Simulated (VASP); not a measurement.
# Vibrational modes of WP₂

WP₂ in the orthorhombic space group Cmc2₁; a = 3.147 Å, b = 11.133 Å and c = 4.953 Å. Drawn is one of the zone-centre modes. The arrows give direction and relative size of each atom's displacement. Modes computed with PBEsol in VASP (12 × 12 × 8 k-points), at the computed lattice constants.

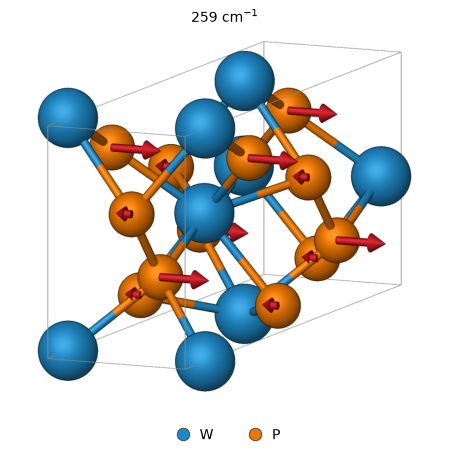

The mode at 259 cm⁻¹: P has 93 % of the kinetic energy.

Measured cost: 23 min on 4 MPI ranks of Intel Xeon 6975P-C (Granite Rapids), shared host (VASP, DFPT phonons, PBEsol, P2W, 6 atoms, k-mesh 12×12×8, cutoff 450 eV).
